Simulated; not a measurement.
# C3H8O2: single points with varied inputs, part 2 of 2

Gaussian basis; the settings change from run to run.

**7. PBE0-DH/aug-cc-pVTZ**

Options: a grid of angular degree 23, the search for lower states set to light.

in.yaml

```yaml
crystal:
  periodic: [false, false, false]
  atoms:
    - {symbol: O, position_ang: [-1.700592, -0.005562, 1.174732]}
    - {symbol: C, position_ang: [-0.319177, -0.261569, 1.337748]}
    - {symbol: C, position_ang: [0.525959, 0.253335, 0.187809]}
    - {symbol: C, position_ang: [0.197194, -0.412144, -1.135368]}
    - {symbol: O, position_ang: [1.011347, 0.045130, -2.196203]}
    - {symbol: H, position_ang: [-1.835242, 0.945156, 1.200315]}
    - {symbol: H, position_ang: [0.046427, 0.153773, 2.286011]}
    - {symbol: H, position_ang: [-0.229951, -1.349383, 1.408956]}
    - {symbol: H, position_ang: [1.584754, 0.091437, 0.416296]}
    - {symbol: H, position_ang: [0.389791, 1.340488, 0.098056]}
    - {symbol: H, position_ang: [-0.867339, -0.285277, -1.365605]}
    - {symbol: H, position_ang: [0.383971, -1.487102, -1.061150]}
    - {symbol: H, position_ang: [0.812838, 0.971718, -2.351577]}
basis:
  gaussian: {orbitals: aug-cc-pVTZ, final_grid: {core_spheres: 8, valence_spheres: 7, degree: 23}}
hamiltonian: {xc: {name: PBE0-DH}}
scf: {lower_state_search: light}
output: {forces: true}
```

Launch:

```
dft run in.yaml --threads 4 --pin off --events-out ev --progress --plain --max-ram 10444MiB
```

What it wrote (excerpt; [...] marks lines left out):

```text
Functional definition: PBE0-DH
  name "PBE0-DH"
  cite "Brémond & Adamo, J. Chem. Phys. 135, 024106 (2011) doi:10.1063/1.3604569"
  cite "Perdew, Burke & Ernzerhof, Phys. Rev. Lett. 77, 3865 (1996) doi:10.1103/PhysRevLett.77.3865"
[...]
2355 factors; integrals over basis functions are off by at most 1.1e-3 eV
[...]
mean field -7325.88285094 eV, -269.2212291102 hartree, gradient 8.4e-6 eV, S^2 0.000000; 0 other end points of the search recorded, 0 dependent functions left out
5 core orbitals not correlated: weight in the atoms' cores, before any rotation towards them, 1.000 or more for the frozen orbitals, at most 0.000 for the correlated occupied ones
reference -7325.88287656 eV, -269.2212300517 hartree; 16, 16 occupied and 393, 393 virtual orbitals, 2355 factors
second order -33.79120308 eV of doubles, -0.00000000 eV of singles
[...]
Atom 3 at     0.197194    -0.412144    -1.135368 Å, force    -0.050087    -0.077918     0.007940 eV/Å
Atom 4 at     1.011347     0.045130    -2.196203 Å, force    -0.172680     0.262604     0.097306 eV/Å
Atom 5 at    -1.835242     0.945156     1.200315 Å, force     0.022069    -0.296254    -0.002412 eV/Å
Atom 6 at     0.046427     0.153773     2.286011 Å, force    -0.074692    -0.054850    -0.152211 eV/Å
Atom 7 at    -0.229951    -1.349383     1.408956 Å, force    -0.019773     0.154787    -0.010939 eV/Å
Atom 8 at     1.584754     0.091437     0.416296 Å, force    -0.148098     0.012517    -0.023952 eV/Å
Atom 9 at     0.389791     1.340488     0.098056 Å, force     0.013405    -0.147481     0.004245 eV/Å
Atom 10 at    -0.867339    -0.285277    -1.365605 Å, force     0.175611    -0.007004     0.012248 eV/Å
Atom 11 at     0.383971    -1.487102    -1.061150 Å, force    -0.019959     0.155092    -0.012496 eV/Å
Atom 12 at     0.812838     0.971718    -2.351577 Å, force     0.071118    -0.286592     0.027275 eV/Å
Dipole moment:     0.018650     0.419917     0.227685 e Å
```

Wall time 47 s (4 threads of Arm Neoverse V1, shared host); peak memory 2.4 GiB.

Largest force 0.329 eV/Å, dipole 2.30 D.

**8. wB97M-V/pcseg-2**

Set apart from the defaults: coordinates scaled by 1.25, high accuracy.

in.yaml

```yaml
crystal:
  periodic: [false, false, false]
  atoms:
    - {symbol: O, position_ang: [-2.125739, -0.006952, 1.468415]}
    - {symbol: C, position_ang: [-0.398972, -0.326961, 1.672185]}
    - {symbol: C, position_ang: [0.657448, 0.316669, 0.234762]}
    - {symbol: C, position_ang: [0.246492, -0.515180, -1.419210]}
    - {symbol: O, position_ang: [1.264184, 0.056412, -2.745254]}
    - {symbol: H, position_ang: [-2.294053, 1.181445, 1.500393]}
    - {symbol: H, position_ang: [0.058034, 0.192216, 2.857514]}
    - {symbol: H, position_ang: [-0.287439, -1.686728, 1.761195]}
    - {symbol: H, position_ang: [1.980942, 0.114296, 0.520370]}
    - {symbol: H, position_ang: [0.487239, 1.675610, 0.122569]}
    - {symbol: H, position_ang: [-1.084174, -0.356596, -1.707007]}
    - {symbol: H, position_ang: [0.479964, -1.858878, -1.326438]}
    - {symbol: H, position_ang: [1.016047, 1.214648, -2.939471]}
basis:
  gaussian: {orbitals: pcseg-2}
hamiltonian: {xc: {name: wB97M-V}}
accuracy: high
output: {forces: true}
```

Launched as before.

What it wrote (excerpt; [...] marks lines left out):

```text
Functional definition: wB97M-V
  name "wB97M-V"
  cite "Mardirossian & Head-Gordon, J. Chem. Phys. 144, 214110 (2016) doi:10.1063/1.4952647"
  cite "Becke, J. Chem. Phys. 107, 8554 (1997) doi:10.1063/1.475007"
  cite "Vydrov & Van Voorhis, J. Chem. Phys. 133, 244103 (2010) doi:10.1063/1.3521275"
  # Of w^i u^j: cxij and so on, Table III.
[...]
  gx(w, u) = 1 - cx + cx01*u + cx10*w
  gss(w, u) = css00 + css04*u^4 + css10*w + css20*w^2 + css43*w^4*u^3
  gos(w, u) = cos00 + cos10*w + (cos20 + cos21*u)*w^2 + (cos60 + cos61*u)*w^6
[...]
      + integral(e_c_pw_mod_opposite_spin*gos(b97_w_opposite, b97_u_opposite)) + vv10(b, c)
4963 factors; integrals over basis functions are off by at most 2.0e-8 eV
598 factors; integrals over basis functions are off by at most 2.4e-9 eV
[...]
Atom 3 at     0.246492    -0.515180    -1.419210 Å, force    -0.593098    -0.512019     0.047515 eV/Å
Atom 4 at     1.264184     0.056412    -2.745254 Å, force    -3.597493     3.603241     2.609529 eV/Å
Atom 5 at    -2.294053     1.181445     1.500393 Å, force     1.310752    -5.647099    -0.095074 eV/Å
Atom 6 at     0.058034     0.192216     2.857514 Å, force    -1.685960    -1.558687    -4.089429 eV/Å
Atom 7 at    -0.287439    -1.686728     1.761195 Å, force    -0.676007     4.690336    -0.456478 eV/Å
Atom 8 at     1.980942     0.114296     0.520370 Å, force    -4.520250     0.527765    -0.916711 eV/Å
Atom 9 at     0.487239     1.675610     0.122569 Å, force     0.436271    -4.607373     0.346457 eV/Å
Atom 10 at    -1.084174    -0.356596    -1.707007 Å, force     4.624256    -0.321307     0.896395 eV/Å
Atom 11 at     0.479964    -1.858878    -1.326438 Å, force    -0.515726     4.715481    -0.469201 eV/Å
Atom 12 at     1.016047     1.214648    -2.939471 Å, force     0.849659    -5.583682     1.313604 eV/Å
Dipole moment:     0.066619     0.391656     0.323743 e Å
```

It took 70 s on 4 threads of Arm Neoverse V1, shared host; peak memory 2.5 GiB.

Largest force 5.799 eV/Å, dipole 2.46 D.

**9. wB97/x2c-TZVPPall**

This run has finite nuclei, the search for lower states set to light.

in.yaml

```yaml
crystal:
  periodic: [false, false, false]
  atoms:
    - {symbol: O, position_ang: [-1.700592, -0.005562, 1.174732]}
    - {symbol: C, position_ang: [-0.319177, -0.261569, 1.337748]}
    - {symbol: C, position_ang: [0.525959, 0.253335, 0.187809]}
    - {symbol: C, position_ang: [0.197194, -0.412144, -1.135368]}
    - {symbol: O, position_ang: [1.011347, 0.045130, -2.196203]}
    - {symbol: H, position_ang: [-1.835242, 0.945156, 1.200315]}
    - {symbol: H, position_ang: [0.046427, 0.153773, 2.286011]}
    - {symbol: H, position_ang: [-0.229951, -1.349383, 1.408956]}
    - {symbol: H, position_ang: [1.584754, 0.091437, 0.416296]}
    - {symbol: H, position_ang: [0.389791, 1.340488, 0.098056]}
    - {symbol: H, position_ang: [-0.867339, -0.285277, -1.365605]}
    - {symbol: H, position_ang: [0.383971, -1.487102, -1.061150]}
    - {symbol: H, position_ang: [0.812838, 0.971718, -2.351577]}
basis:
  gaussian: {orbitals: x2c-TZVPPall, nuclear_model: gaussian}
hamiltonian: {xc: {name: wB97}}
scf: {lower_state_search: light}
output: {forces: true}
```

Same command.

What it wrote (excerpt; [...] marks lines left out):

```text
Functional definition: wB97
  name "wB97"
  cite "Chai & Head-Gordon, J. Chem. Phys. 128, 084106 (2008) doi:10.1063/1.2834918"
  cite "Becke, J. Chem. Phys. 107, 8554 (1997) doi:10.1063/1.475007"
[...]
  # The coefficients of nought are those of the uniform gas.
[...]
      + integral(e_c_pw_opposite_spin*poly(b97_u_opposite, 1, cos1, cos2, cos3, cos4))
1314 factors; their error is unknown
424 factors; integrals over basis functions are off by at most 2.3e-5 eV
[...]
mean field -7341.28372551 eV, -269.7872008117 hartree, gradient 1.6e-5 eV, S^2 0.000000; 0 other end points of the search recorded, 0 dependent functions left out
[...]
reference -7341.28371533 eV, -269.7872004374 hartree; 21, 21 occupied and 246, 246 virtual orbitals, 1314 factors
Total energy: -7341.28371533 eV, -269.7872004374 hartree
Relativity: scalar
[...]
Atom 3 at     0.197194    -0.412144    -1.135368 Å, force    -0.189186    -0.210739     0.096430 eV/Å
Atom 4 at     1.011347     0.045130    -2.196203 Å, force     0.095081     0.225921    -0.162999 eV/Å
Atom 5 at    -1.835242     0.945156     1.200315 Å, force    -0.024456    -0.097646    -0.002201 eV/Å
Atom 6 at     0.046427     0.153773     2.286011 Å, force    -0.026447     0.001957    -0.013199 eV/Å
Atom 7 at    -0.229951    -1.349383     1.408956 Å, force     0.004244    -0.007502    -0.003916 eV/Å
Atom 8 at     1.584754     0.091437     0.416296 Å, force    -0.016897    -0.003808    -0.003490 eV/Å
Atom 9 at     0.389791     1.340488     0.098056 Å, force    -0.002689    -0.009626    -0.007199 eV/Å
Atom 10 at    -0.867339    -0.285277    -1.365605 Å, force     0.002233     0.009985    -0.012520 eV/Å
Atom 11 at     0.383971    -1.487102    -1.061150 Å, force    -0.005464    -0.008036     0.008412 eV/Å
Atom 12 at     0.812838     0.971718    -2.351577 Å, force     0.038237    -0.094340    -0.015245 eV/Å
Dipole moment:     0.017463     0.430811     0.225296 e Å
```

It took 8.5 s on 4 threads of Arm Neoverse V1, shared host.

Largest force 0.299 eV/Å, dipole 2.34 D.

**10. BLYP/def2-TZVPP**

This run has high accuracy.

in.yaml: that of step 9 with these lines changed.

```diff
@@ -17,5 +17,4 @@
 basis:
-  gaussian: {orbitals: x2c-TZVPPall, nuclear_model: gaussian}
-hamiltonian: {xc: {name: wB97}}
-scf: {lower_state_search: light}
-output: {forces: true}
+  gaussian: {orbitals: def2-TZVPP}
+hamiltonian: {xc: {name: BLYP}}
+accuracy: high
```

Same command.

What it wrote:

```text
Functional definition: BLYP
  name "BLYP"
  cite "Becke, Phys. Rev. A 38, 3098 (1988) doi:10.1103/PhysRevA.38.3098"
  cite "Lee, Yang & Parr, Phys. Rev. B 37, 785 (1988) doi:10.1103/PhysRevB.37.785"
  parameter beta = 0.0042
  parameter a = 0.04918
  parameter b = 0.132
  parameter c = 0.2533
  parameter d = 0.349
  exchange = b88_x(beta = beta)
  correlation = lyp_c(a = a, b = b, c = c, d = d)
4855 factors; integrals over basis functions are off by at most 3.8e-8 eV
mean field evaluation 1: about -7319.2281 eV, gradient 9.0e1 eV
mean field evaluation 2: about -7277.8614 eV, gradient 1.7e2 eV
mean field evaluation 4: about -7335.3113 eV, gradient 1.5e1 eV
mean field evaluation 8: about -7335.7317 eV, gradient 4.9e-1 eV
mean field evaluation 16: about -7335.7321 eV, gradient 2.6e-4 eV
mean field -7335.73211963 eV, -269.5831830585 hartree, gradient 9.6e-8 eV, S^2 0.000000; 0 other end points of the search recorded, 0 dependent functions left out
reference -7335.73218254 eV, -269.5831853705 hartree; 21, 21 occupied and 246, 246 virtual orbitals, 4855 factors
Total energy: -7335.73218254 eV, -269.5831853705 hartree
```

It took 18 s on 4 threads of Arm Neoverse V1, shared host; peak memory 2 GiB.

**11. All runs side by side**

| level | charge | multiplicity | geometry | functions | energy (eV) | time |
| --- | --- | --- | --- | --- | --- | --- |
| wB97X-V/def2-TZVPD | 0 | 1 | relaxed | 263 | -7336.034 | 62 s |
| rPW86-PBE/6-31G | 0 | 1 | relaxed | 61 | -7347.452 | 1.9 s |
| B2PLYP/6-31G* | 0 | 1 | relaxed | 91 | -7326.847 | 3.2 s |
| B2GP-PLYP/cc-pVTZ-DK | 0 | 1 | shaken, point charge | 262 | -7323.172 | 18 s |
| revPBE0/ANO-RCC-VTZP | 0 | 1 | shaken | 262 | -7330.998 | 11 s |
| PBE0-DH/aug-cc-pVTZ | 0 | 1 | relaxed | 414 | -7330.107 | 47 s |
| wB97M-V/pcseg-2 | 0 | 1 | scaled | 262 | -7323.177 | 70 s |
| wB97/x2c-TZVPPall | 0 | 1 | relaxed | 267 | -7341.284 | 8.5 s |
| BLYP/def2-TZVPP | 0 | 1 | relaxed | 267 | -7335.732 | 18 s |

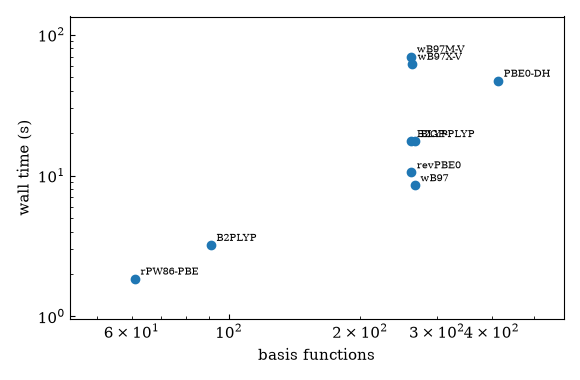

Wall time against the number of basis functions (shared host).

**12. Summary of results**

What follows sums up all 2 parts.

```
                                         quantity                   value
                                             runs                       9
                                         quickest  rPW86-PBE/6-31G, 1.9 s
                                          slowest   wB97M-V/pcseg-2, 70 s
spread of total energies, same state and geometry                 20.6 eV
                  dipole, same state and geometry          2.30 to 2.69 D
```

In words: Run time spans a factor of 38, from rPW86-PBE/6-31G to wB97M-V/pcseg-2. The jobs differ in tasks and options as well as level. The totals spread over 21 eV; they can't be compared across methods or bases. At the PBE0-D4/def2-TZVP geometry and in the same state, runs without warnings or point charges leave forces up to 1.76 eV/Å (rPW86-PBE/6-31G), against 29.3 eV/Å where the atoms were moved. At that geometry and state the dipole changes by 17 % between the lowest and highest value.
